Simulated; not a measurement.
# B on CuO (001), part 3 of 4

The task, for CuO: prepare the clean (001) slab, then compare the adsorption sites of B.

DFT PBE, scalar-relativistic, plane waves, PAW. The steps go on from the part before.

## 5. B at the hollow (nearest Cu) site

Contents of input.yaml:

```yaml
crystal:
  lattice:
    - [2.9486966771, 0.0, 0.0]
    - [0.0129800001, 2.9486681083, 0.0]
    - [0.0, 0.0, 28.0148310884]
  atoms:
    - { symbol: O, position: [0.5057974922, 0.5057743909, 0.3034107175] }
    - { symbol: Cu, position: [0.0057978926, 0.5057978926, 0.3493804043] }
    - { symbol: O, position: [0.505798293, 0.5058213943, 0.3953500912] }
    - { symbol: Cu, position: [0.5058217947, 0.0058217947, 0.4413197781] }
    - { symbol: O, position: [0.5058405758, 0.5058224699, 0.4871920728] }
    - { symbol: Cu, position: [0.00584083, 0.5058328441, 0.5331834085] }
    - { symbol: O, position: [0.5058417503, 0.5058440763, 0.5794160252] }
    - { symbol: Cu, position: [0.5058468203, 0.0058437375, 0.6213778513] }
    - { symbol: B, position: [1.0058468203, 0.5058437375, 0.6427950784] }
basis:
  ecutwfc: 420
kpoints:
  mp_grid: { grid: [10, 10, 1] }
hamiltonian:
  xc: pbe
scf:
  occupations: { method: gaussian, width: 0.1 }
output:
  forces: true
  eigenvalues: true
  write_density: true
  write_potential: true
  elf: true
  volumetric_format: npy
relax:
  adjacent_minimum: "off"
  f_tol: 0.03
  max_steps: 70
  constraints: [{ sites: [0, 1, 2, 3] }]
efield:
  axis: 3
  dipole_correction: true
  ramp_width: 0.04
```

Command:

```console
> dft run input.yaml --threads 2 --pin off --max-ram 5120MiB --backend cpu --events-out ev --progress --plain --runs-dir out
```

Standard output:

```text
Warning: RAYON_NUM_THREADS=2 ignored (pool sized by the plan → 2); use --threads N
Engine: dft, aarch64-unknown-linux-gnu
Pseudopotentials: kind: paw
Pseudopotential: O, paw, valence charge 6, recommended cutoff 420 eV (normal), O.paw
Pseudopotential: Cu, paw, valence charge 19, recommended cutoff 420 eV (normal), Cu.paw
Pseudopotential: B, paw, valence charge 3, recommended cutoff 420 eV (normal), B.paw
Functional definition: PBE
  parameter kappa = 0.804
  parameter beta = 0.06672455060314922
  exchange = pbe_x(kappa = kappa, mu = beta*pi^2/3)
  correlation = pbe_c(beta = beta)
Crystal: 9 atoms, lattice volume = 243.581 Å³
Basis set: ecut = 420 eV, 4625 PW (Γ), exchange–correlation on 40×40×384 points (8 copies of the dense FFT grid, shifted against one another)
Bands: 62, of which v1, the nominal top of the filled ones, is band 52 counted from 1 (51 counted from 0)
Symmetry: 1 space group operations
Space group: P1 (ITA 1), of the structure as read, at distance tolerance 6.2e-5 Å
k-points: 52 of 100 (time reversal used)
Non-local potential: O, projectors of the file, l = 0: 2, l = 1: 2, l = 2: 1
Non-local potential: Cu, projectors of the file, l = 0: 3, l = 1: 2, l = 2: 3, l = 3: 1
Non-local potential: B, projectors of the file, l = 0: 2, l = 1: 2, l = 2: 1
PAW form: soft (Blöchl's): semilocal exchange-correlation on the pseudo side does not see the compensation charge
PAW one-centre angular grid: O, 110 points (default); XC on 64 Gauss nodes
PAW one-centre angular grid: Cu, 590 points (default); XC on 64 Gauss nodes
PAW one-centre angular grid: B, 110 points (default); XC on 64 Gauss nodes
Initial density: superposition of atomic densities (neutral atoms: chi_scale 0, normalization atom), corrected by the library's trained network
Initial wavefunctions: pseudopotential atomic-orbital guess
Functional: x = pbe(κ = 0.804, μ = 0.2195149727645171), c = pbe(β = 0.06672455060314922)
SCF iter   1: F=—  HF=-28916.194729 eV  |F-HF|=—  |Δ(HF+E_count)|=         —  Δρ=9.44e-3  dr2=2.85e0  ethr=1.77e-3  p=0.185 e·Å  D=1.38e-1 V/Å  ΔV_dip=-3.86 eV  dr2_dipole=1.33e0  V_vac-E_F(+/−)=4.74/8.60 eV  ⟨swp⟩=7.8  Hψ=14057  notcnv=0  defer=52
efield: sawtooth ramp at fractional position 0.9531 (placed from the atoms, in the widest stretch of the axis that holds none; the zero of the levels goes with the place), width 0.0400; the density the first Hamiltonian is built on has a dipole p = 0.185 e·Å; the dipole correction subtracts the counter field D = 1.38e-1 V/Å, which shifts the + side's vacuum level by -3.86 eV against the − side's; the planar-averaged density in the ramp window peaks in size at 9.2e-6 e/Å³
preconditioner: auto → LDOS  [metal: Δε(μ)=0.028 eV  Ē_g=9.235 eV  σ=0.100 eV  W_gap=0.16  n_scr=56 (ndim 8)  ℏωp=20.0 eV  f_vac=0.577  D(μ)=6.30/eV (n_scr^D=30)  β→1.0]
SCF iter   2: F=—  HF=-28916.148301 eV  |F-HF|=—  |Δ(HF+E_count)|=   4.64e-2  Δρ=4.72e-3  dr2=3.68e-1  ethr=1.77e-3  p=0.180 e·Å  D=1.34e-1 V/Å  ΔV_dip=-3.74 eV  dr2_dipole=1.62e-1  V_vac-E_F(+/−)=4.73/8.47 eV  ⟨swp⟩=2.1  Hψ=3874  notcnv=0  defer=96
SCF iter   3: F=—  HF=-28916.155061 eV  |F-HF|=—  |Δ(HF+E_count)|=   6.76e-3  Δρ=2.18e-3  dr2=1.48e-2  ethr=3.57e-4  p=0.181 e·Å  D=1.35e-1 V/Å  ΔV_dip=-3.78 eV  dr2_dipole=3.27e-4  V_vac-E_F(+/−)=4.72/8.50 eV  ⟨swp⟩=1.6  Hψ=3190  notcnv=0  defer=98
SCF iter   4: F=—  HF=-28916.154570 eV  |F-HF|=—  |Δ(HF+E_count)|=   4.91e-4  Δρ=8.79e-4  dr2=1.95e-3  ethr=1.43e-5  p=0.181 e·Å  D=1.35e-1 V/Å  ΔV_dip=-3.78 eV  dr2_dipole=7.02e-5  V_vac-E_F(+/−)=4.71/8.48 eV  ⟨swp⟩=2.0  Hψ=3888  notcnv=0  defer=98
SCF iter   5: F=—  HF=-28916.154734 eV  |F-HF|=—  |Δ(HF+E_count)|=   1.64e-4  Δρ=7.23e-4  dr2=1.31e-3  ethr=1.90e-6  p=0.181 e·Å  D=1.35e-1 V/Å  ΔV_dip=-3.77 eV  dr2_dipole=1.90e-4  V_vac-E_F(+/−)=4.71/8.48 eV  ⟨swp⟩=2.1  Hψ=4860  notcnv=0  defer=98
SCF iter   6: F=—  HF=-28916.154666 eV  |F-HF|=—  |Δ(HF+E_count)|=   6.77e-5  Δρ=2.93e-4  dr2=3.15e-4  ethr=1.27e-6  p=0.181 e·Å  D=1.35e-1 V/Å  ΔV_dip=-3.77 eV  dr2_dipole=6.83e-5  V_vac-E_F(+/−)=4.71/8.48 eV  ⟨swp⟩=2.0  Hψ=4519  notcnv=0  defer=98
SCF iter   7: F=—  HF=-28916.154725 eV  |F-HF|=—  |Δ(HF+E_count)|=   5.88e-5  Δρ=1.10e-4  dr2=4.12e-5  ethr=3.06e-7  p=0.181 e·Å  D=1.35e-1 V/Å  ΔV_dip=-3.77 eV  dr2_dipole=4.53e-6  V_vac-E_F(+/−)=4.71/8.48 eV  ⟨swp⟩=1.8  Hψ=3664  notcnv=0  defer=98
SCF iter   8: F=-28916.154742 eV  HF=-28916.154747 eV  |F-HF|=4.83e-6  |Δ(HF+E_count)|=   2.26e-5  Δρ=5.77e-5  dr2=8.31e-6  ethr=2.18e-8  p=0.181 e·Å  D=1.35e-1 V/Å  ΔV_dip=-3.77 eV  dr2_dipole=5.24e-7  V_vac-E_F(+/−)=4.71/8.48 eV  ⟨swp⟩=22.2  Hψ=35110  notcnv=0
SCF 1 converged in 8 iterations: F = -28916.154742 eV  dr2 = 8.31e-6
  Residual-converged pass: ⟨swp⟩=1.0  Hψ=3432  notcnv=0  max |occ|·‖R‖ = 7.0e-9 eV (tolerance 1.0e-8 eV)  dr2=8.31e-6  dr2_onsite=1.65e-6  max |Δocc| = 1.8e-10
relax step   1: F+E_penalty+E_count = -28916.15474239 eV  Δ(F+E_penalty+E_count) = +0.000e0 eV  max|allowed force component| = 2.746e0 eV/Å  Δτ_max = 0.0000 Å  (8 SCF iters, dr2 threshold 2.25e-5 eV, accepted)
[... 15 lines left out ...]
relax step   2: F+E_penalty+E_count = -28916.36480212 eV  Δ(F+E_penalty+E_count) = -2.101e-1 eV  max|allowed force component| = 1.906e0 eV/Å  Δτ_max = 0.1094 Å  (8 SCF iters, dr2 threshold 1.00e-4 eV, accepted)
[... 13 lines left out ...]
relax step   3: F+E_penalty+E_count = -28916.62292365 eV  Δ(F+E_penalty+E_count) = -2.581e-1 eV  max|allowed force component| = 3.771e-1 eV/Å  Δτ_max = 0.2000 Å  (9 SCF iters, dr2 threshold 1.00e-4 eV, accepted)
[... 17 lines left out ...]
relax step   4: F+E_penalty+E_count = -28916.63346450 eV  Δ(F+E_penalty+E_count) = -1.054e-2 eV  max|allowed force component| = 3.572e-1 eV/Å  Δτ_max = 0.1521 Å  (11 SCF iters, dr2 threshold 8.89e-6 eV, accepted)
[... 17 lines left out ...]
relax step   5: F+E_penalty+E_count = -28916.64200491 eV  Δ(F+E_penalty+E_count) = -8.540e-3 eV  max|allowed force component| = 1.475e-2 eV/Å  Δτ_max = 0.0592 Å  (10 SCF iters, dr2 threshold 7.97e-6 eV, accepted)
[... 7 lines left out ...]
relax step   6: F+E_penalty+E_count = -28916.64200489 eV  Δ(F+E_penalty+E_count) = +2.330e-8 eV  max|allowed force component| = 1.474e-2 eV/Å  Δτ_max = 0.0000 Å  (3 SCF iters, accepted)
WARN: The output density's exchange-correlation potential varies sharply where the density is thin. Do not read a vacuum level from v_tot or v_xc, or from such a field of the output density. On a cell that repeats whose density bears no net charge and no dipole along the vacuum's axis use v_es (v_loc + v_h of the components); under efield.dipole_correction with no amplitude use v_es + v_field, which holds any external_charges[].barrier, or the levels of the report's work_function block, which leave it out; under a non-zero efield.amplitude the vacuum is tilted and has no level; on a cell that repeats and bears such a dipole with no correction it is tilted too, and efield.dipole_correction with no amplitude gives each side of its ramp a level where efield: is served; in a cell that repeats whose density bears a net charge (total_charge, or a fill off its count) it is curved and has none; of a slab under crystal.periodic whose density bears no net charge use v_es, which has a level on each side, short of where the two are joined; of another it falls or rises all the way out and has none; of a slab beside external_charges read slab_vacuum_level instead, which it has where they leave it neutral. The grid or the basis barely resolves most such structure, and the values can differ between equally converged runs; as a rule a tighter scf.convergence.dr2_threshold does not remove it. Where the density itself ripples (under the LDA too) a higher basis.ecutwfc lessens it. The files hold the spikes' plane waves up to the density's cutoff. Files: v_tot_of_output_density and the like, and their columns of v_z.tsv (output.write_potential); v_xc_of_output_density and the like, and their columns of v_comp_z.tsv (output.write_potential_components). Measured: with its Gaussian average of σ = 0.25 Å subtracted twice, the exchange-correlation potential is over 0.1 eV at 5 of the grid points where the equally averaged density (valence and model cores) is under 1e-3 e/Å³, and 0.115 eV at the most among them, at an averaged density of 4.6e-7 e/Å³. The input density's (outcome.potential() and, of a run that writes arrays, v_tot and v_xc) is over 0.1 eV, so measured, at 25 points of its own thin density, 0.123 eV at the most. See output.write_potential in the manual, Limitations
SCF converged after 3 iterations
Free energy (F): -28916.642005 eV
Harris-Foulkes:  -28916.642005 eV  (|F-HF|=1.05e-8)
Internal energy: -28916.615400 eV  (E = F + TS)
E sigma→0 (E₀):  -28916.628703 eV
Entropy (-TS):   -0.026604 eV (-2.956 meV/atom)
Fermi energy:    0.086064 eV
Dipole field:    D = 0.128663 V/Å  (p = 0.173196 e·Å, saw-weighted, corrected)
Work function:   Φ+ = 4.8366 eV   Φ− = 8.4411 eV
Levels:          The Fermi level and band energies are counted from a zero that moves with the ramp; work functions are not
--- Per-component energies (eV) ---
  E_band       = -2938.417308
  E_kinetic    = 1914.910474
  E_local      = -217890.513710  (includes V_loc(G=0)·N_el)
  E_nonlocal   = 1753.278503
  E_hartree    = 107034.138368
  E_xc         = -674.978818
  E_vxc        = -862.885852  (∫ρ·V_xc dr)
  E_paw        = -7342.874167  (= ΣΔE_a)
  E_vpaw       = -1917.828236  (= ΣTr[D̂ρ^β])
  E_aug_tail   = 0.010842  (compensation charges beyond the density's cutoff)
  E_efield     = 0.011142  (sawtooth field / dipole correction)
  E_vefield    = -3.631878  (∫n·V_field dr)
  E_ewald      = 86289.401964
  E_smearing   = -0.026604  (= −TS)
  E_closure    = -0.000000  (closes the sum)
  Σ components = -28916.642005   (vs F -28916.642005, Δ=0.00e0)
--- Forces (eV/Å), atoms counted from 1 ---
  atom   1  O     -0.00000267     0.00007825     2.20592996
  atom   2  Cu     0.00000968    -0.00001161    -1.90603470
  atom   3  O      0.00003328    -0.00006718    -0.28292104
  atom   4  Cu    -0.00003457     0.00000636    -0.02369561
  atom   5  O     -0.00000843     0.00000678     0.00451550
  atom   6  Cu     0.00001212    -0.00000863    -0.00658747
  atom   7  O     -0.00005603     0.00000481    -0.00309383
  atom   8  Cu     0.00001573    -0.00000153    -0.00287692
  atom   9  B      0.00003023    -0.00000143     0.01474004
  max |Σ_I F_I| component: 2.41e-5 eV/Å
--- Band table (eV; the first three rows and the last of 52) ---
  k-point 0: bands = ["-113.2449", "-112.8838", "-112.5919", "-112.5473", "-70.7581", "-70.7473", "-70.4641", "-70.4224", "-70.2814", "-70.0957", "-70.0684", "-70.0410", "-70.0366", "-69.7924", "-69.7545", "-69.6347", "-19.4907", "-18.9385", "-18.3572", "-16.7546", "-9.6114", "-7.2508", "-5.6667", "-5.2996", "-5.2481", "-5.1321", "-4.3868", "-3.7487", "-3.7471", "-3.5802", "-3.5008", "-3.3978", "-3.3056", "-3.1126", "-3.0836", "-2.9955", "-2.8480", "-2.6142", "-2.5481", "-2.4783", "-2.2988", "-2.2133", "-2.1975", "-2.1665", "-2.1101", "-1.9147", "-1.5885", "-1.4080", "-1.0075", "-0.0573", "0.4097", "0.6199", "0.7095", "0.9331", "2.5307", "2.6020", "2.7147", "4.0321", "4.6672", "5.7742", "6.1513", "7.2499"]
[... 3 lines left out ...]
--- Relaxed structure (6 steps of the walk, 6 accepted, 0 SCFs on fresh bases) ---
  F+E_penalty+E_count = -28916.64200489 eV   max|allowed force component| = 1.474e-2 eV/Å
  atoms:
    - { symbol: O, position: [0.5057974922000001, 0.5057743909000001, 0.3034107174999999] }
    - { symbol: Cu, position: [0.0057978926, 0.5057978926000001, 0.3493804043] }
    - { symbol: O, position: [0.5057982930000001, 0.5058213943000001, 0.3953500911999999] }
    - { symbol: Cu, position: [0.5058217947, 0.005821794700000001, 0.4413197781] }
    - { symbol: O, position: [0.5058418178525453, 0.505822520020103, 0.4871285649095352] }
    - { symbol: Cu, position: [0.005841802434677601, 0.5058294015637207, 0.5326346681929414] }
    - { symbol: O, position: [0.505841876294596, 0.5058346886112712, 0.5781210359160103] }
    - { symbol: Cu, position: [0.5058548697270259, 0.005835362565207955, 0.6359787131046605] }
    - { symbol: B, position: [1.0058554307101355, 0.5058355800221711, 0.6441206167056078] }
```

Run time: 7 min. Hardware: 2 threads of Arm Neoverse V1, shared host; peak memory 0.85 GiB.

The steps of the relaxation:

```
step  E - E(step 1) (eV/cell)  largest force component (eV/Å)
   1                   0.0000                          2.7458
   2                  -0.2101                          1.9063
   3                  -0.4682                          0.3771
   4                  -0.4787                          0.3572
   5                  -0.4873                          0.0148
   6                  -0.4873                          0.0147
```

Step 1 is the start.

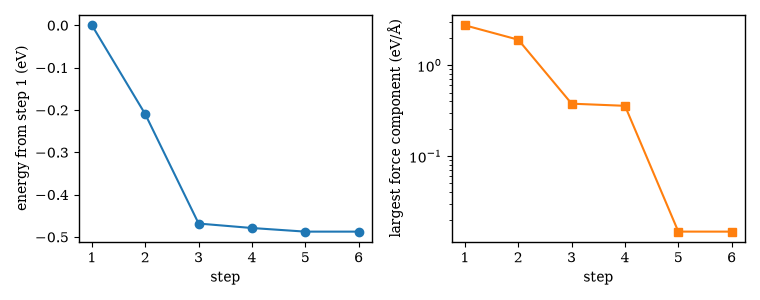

Energy and largest force along the relaxation.

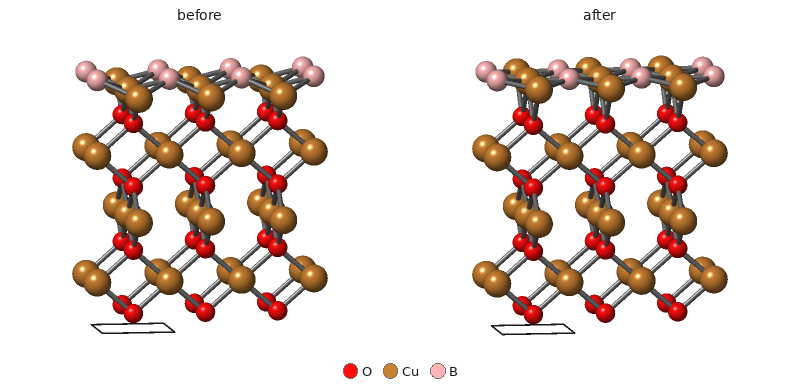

Before and after, at one scale.

This gives work function 4.84 eV (top face), 8.44 eV (bottom face); dipole along +c 0.173 e·Å per cell.

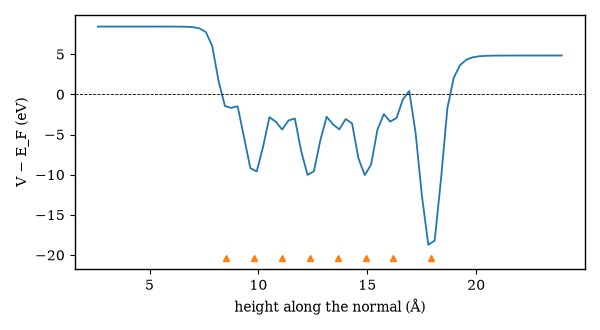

Plane-averaged electrostatic potential energy of an electron across the slab, counted from the Fermi level; triangles mark the atomic planes. The flat parts are the vacuum levels.

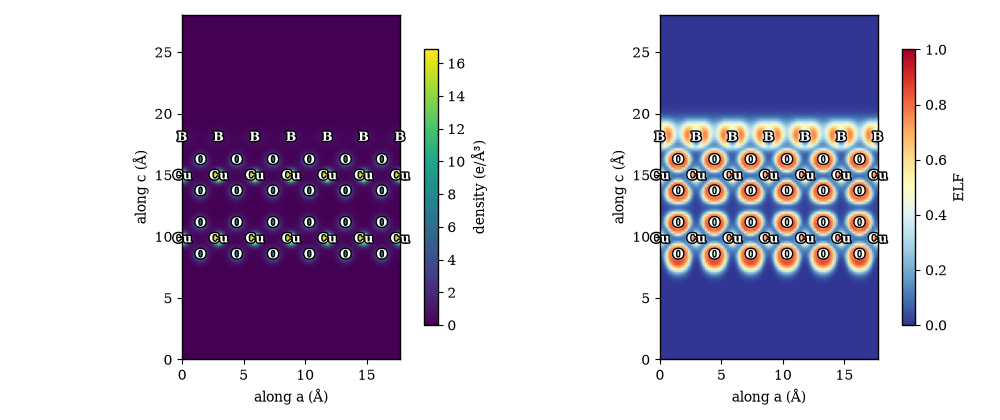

Density (left) and ELF (right) in a lattice plane of the grid's cell (edges 2.95 and 28.01 Å, at 0.506 of the third edge), which holds O and Cu and B. Only atoms in the plane are labelled; the density scale stops at 16.84 e/Å³. Both are smooth fields of the valence electrons: close to the nuclei they are not physical.

Outside the cores ELF peaks at 0.87 beside O, off the lines to its neighbours, 0.6 Å from O; 0.84 in the shell around O, 0.6 Å from O; 0.82 on the B–Cu line, 0.8 Å from B.

(Continued in part 4 of 4.)
